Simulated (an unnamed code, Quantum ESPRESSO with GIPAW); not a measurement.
# 13C and 17O NMR of K2CO3, calculated, part 2 of 2

Aim: the magnetic shielding tensor of every site in K2CO3 and the field gradients at its nuclei.

Quantum ESPRESSO with GIPAW; PBEsol.

So far. Step 3 (Magnetic response): In this run the largest span is that of O(1) (site symmetry 1), with principal values -58.9, 54.4 and 157.2 ppm. On O(1) the middle shielded direction lies along its short bond to C. On O(2) the middle shielded direction lies along its short bond to C.

### 4. Field gradients

Level of this step: DFT, PBEsol, plane-wave PAW, default files, scalar-relativistic, field gradients (unnamed code).

17O and 39K have a quadrupole moment, which couples to the field gradient and broadens the lines. The gradient is a property of the ground-state density and needs no response; it is taken from a second code that counts the whole PAW charge. C_Q = eQV_zz/h, with Q = -0.02558 barn for 17O, 0.0603 barn for 39K.

This step: DFT, PBEsol, plane-wave PAW, default files (PAW set soft_2), scalar-relativistic, field gradients (unnamed code), on the same atoms.

Input file input.yaml:

```yaml
crystal:
  lattice:
    - [2.8375, -4.96, 0.0]
    - [2.8375, 4.96, 0.0]
    - [-0.8309590496, 0.0, 6.9686319359]
  atoms:
    - { symbol: K, position: [0.0, 0.0, 0.5] }
    - { symbol: K, position: [0.0, 0.0, 0.0] }
    - { symbol: K, position: [0.3349519539, 0.6650480461, 0.25] }
    - { symbol: K, position: [0.6650480461, 0.3349519539, 0.75] }
    - { symbol: O, position: [0.582380723, 0.7864855649, 0.7065815212] }
    - { symbol: O, position: [0.2135144351, 0.417619277, 0.7934184788] }
    - { symbol: O, position: [0.417619277, 0.2135144351, 0.2934184788] }
    - { symbol: O, position: [0.7864855649, 0.582380723, 0.2065815212] }
    - { symbol: O, position: [0.2020402206, 0.7979597794, 0.75] }
    - { symbol: O, position: [0.7979597794, 0.2020402206, 0.25] }
    - { symbol: C, position: [0.3327218901, 0.6672781099, 0.75] }
    - { symbol: C, position: [0.6672781099, 0.3327218901, 0.25] }
kpoints:
  mp_grid: { grid: [5, 5, 4] }
scf:
  occupations: { method: fixed }
hamiltonian:
  xc: pbesol
output:
  forces: false
  stress: false
  efg: { quadrupole_moments_barn: { K: 0.0603, O: -0.02558 } }
```

Launch:

```bash
> dft run input.yaml --threads 8 --pin off --max-ram 16384MiB --backend cpu --events-out ev --progress --plain --runs-dir out
```

Output:

```text
[... set-up, SCF cycles and energies left out ...]
--- PAW observables at the nuclei: V_zz in 10²¹ V/m², potentials from the cell's mean, atoms counted from 1 ---
  atom   1  K  V_zz =    +1.136566   η = 0.7184   by run symmetry: allowed   C_q = +1.6572 MHz
  atom   2  K  V_zz =    +1.136566   η = 0.7184   by run symmetry: allowed   C_q = +1.6572 MHz
  atom   3  K  V_zz =    +3.521689   η = 0.0544   by run symmetry: allowed   C_q = +5.1348 MHz
  atom   4  K  V_zz =    +3.521689   η = 0.0544   by run symmetry: allowed   C_q = +5.1348 MHz
  atom   5  O  V_zz =   -11.509509   η = 0.9624   by run symmetry: allowed   C_q = +7.1189 MHz
  atom   6  O  V_zz =   -11.509509   η = 0.9624   by run symmetry: allowed   C_q = +7.1189 MHz
  atom   7  O  V_zz =   -11.509509   η = 0.9624   by run symmetry: allowed   C_q = +7.1189 MHz
  atom   8  O  V_zz =   -11.509509   η = 0.9624   by run symmetry: allowed   C_q = +7.1189 MHz
  atom   9  O  V_zz =   -11.533449   η = 0.9566   by run symmetry: allowed   C_q = +7.1337 MHz
  atom  10  O  V_zz =   -11.533449   η = 0.9566   by run symmetry: allowed   C_q = +7.1337 MHz
  atom  11  C  V_zz =    +2.628332   η = 0.0016   by run symmetry: allowed
  atom  12  C  V_zz =    +2.628332   η = 0.0016   by run symmetry: allowed
[the lines on potentials at the nuclei are left out]
```

It took 4.3 s on 8 threads of Arm Neoverse N1, shared host; peak memory 0.84 GiB.

The same from gipaw.x, job efg, which warns that it leaves out the neighbours' augmentation charge. V_zz in 10²¹ V/m²:

```csv
site,unnamed code,gipaw.x,"η_Q, first","η_Q, second"
K(1),1.137,1.166,0.72,0.73
K(2),3.522,3.493,0.05,0.06
O(1),-11.510,-11.571,0.96,0.94
O(2),-11.533,-11.612,0.96,0.93
C,2.628,3.124,0.00,0.00
```

Among gradients over 0.05 the ratio is farthest from one on C, by 19 %; the first column is used below.

Among nuclei of half-integer spin the second-order effect is largest for 39K on K(2) (spin 3/2, C_Q 5.13 MHz): at 9.4 T it moves the centre of gravity of the MAS line by -1887 ppm from δ_iso, and by a quarter of that at twice the field, by δ_Q = −(3/40)(C_Q/ν0)²(1 + η²/3)[I(I+1) − 3/4]/[I²(2I−1)²] × 10⁶ ppm with ν0 = 18.7 MHz. A line so broad is out of reach of MAS and is recorded static.

### 5. NMR parameters by site

A shielding is counted from the bare nucleus and a shift from a reference compound, with the opposite sign. Here the reference is a mean over several measured solids, with the slope held at one.

To turn shieldings into shifts, lines fitted to measured solids are used. 13C: δ = (162.2 − σ), zero at TMS, fitted to 6 measured values, from C, KHCO3, Li2CO3, MgCO3, Na2CO3 and SiC, with a scatter of 0.77 ppm r.m.s., on σ without the shape term. Kinds of site that fitted badly were split off after the misses were seen, so the scatter is that of the points kept.

Covalently bonded atoms count as neighbours within 1.18 times the sum of their radii. Otherwise a cation's neighbours lie within 1.2 times its shortest bond (1.3 for large cations, each anion's radius taken off where they differ), and an anion's are the cations that count it.

```csv
site,atom no.,atoms in cell,surroundings,bonds (Å),δ_iso (ppm),C_Q (MHz),η_Q
K(1),1,2,KO6,2.64 to 2.76,-,1.66,0.72
K(2),3,2,KO8,2.86 to 3.31,-,5.13,0.05
O(1),5,4,bound to CK5,1.30 to 3.31,-,7.12,0.96
O(2),9,2,bound to CK4,1.30 to 2.86,-,7.13,0.96
C,11,2,CO3,1.297,169.6,-,-
```

By surroundings the K shieldings are 6-coordinate: 1162.6; 8-coordinate: 1197.7 ppm. By surroundings the O shieldings are 5-coordinate: 45.6; 6-coordinate: 50.9 ppm.

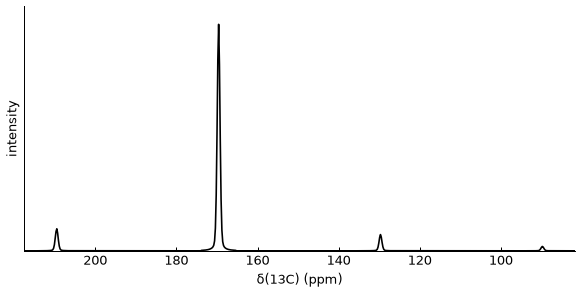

Simulated spectrum: 13C MAS at 5 kHz, 11.7 T (125.3 MHz), lines broadened by 0.8 ppm; rigid lattice, with dipolar and J couplings left out. Lines over 1.5 % of the strongest (ppm: area): 209.5: 0.10, 169.6: 1.00, 129.7: 0.07, 89.8: 0.02. Spinning sidebands lie 39.9 ppm apart.

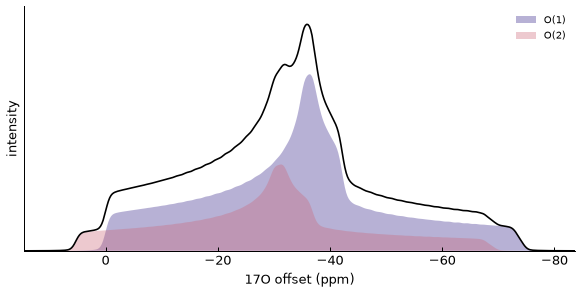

Simulated spectrum: 17O fast MAS, 18.8 T (108.6 MHz), central transition to second order, lines broadened by 1.5 ppm; the axis counts ppm from the isotropic position of O(1), as −Δσ; rigid lattice, with dipolar and J couplings and satellite transitions left out. Most prominent maxima (ppm: height): -35.9: 1.00.

### 6. Results

| Item | Value |
| --- | --- |
| 13C shift | 169.6 ppm |
| 17O shielding without shape term | 45.6, 50.9 ppm |
| 17O size of C_Q | 7.13, 7.12 MHz |
| 39K shielding without shape term | 1162.6, 1197.7 ppm |
| 39K size of C_Q | 1.66, 5.13 MHz |

In words: 13C has one site (CO3), with isotropic shift 169.6 ppm. No sound run at another cutoff or mesh is at hand, so convergence rests on the f-sum rule and on experience with these files. In PBE checks against another PAW code, field gradients made this way came out 2 to 6 % larger on O (three silicas and corundum) and 10 % smaller on Al (corundum alone). This build of gipaw.x prints that it is not audited and that its numbers are no references by themselves. It also reports spline_ps as false although the input sets it; why was not traced.

[Banner, clock, file and message-heading lines were taken out of the pw.x and gipaw.x logs.]

[Logs are printed without paths, hosts, clocks, repeated set-up lines and the standing remarks that a program may print on its own settings, such as how far it seeks lower states.]

[Hosts, paths, dates, database ids (printed as entryN), source tags and the programs' standing remarks are cut or masked in the printed files.]

[Where no reference line passes its bar on scatter, no shift is given, so a measured shift of this compound may stand uncompared.]

[This study's Quantum ESPRESSO runs used a patched development version (8.0dev).]
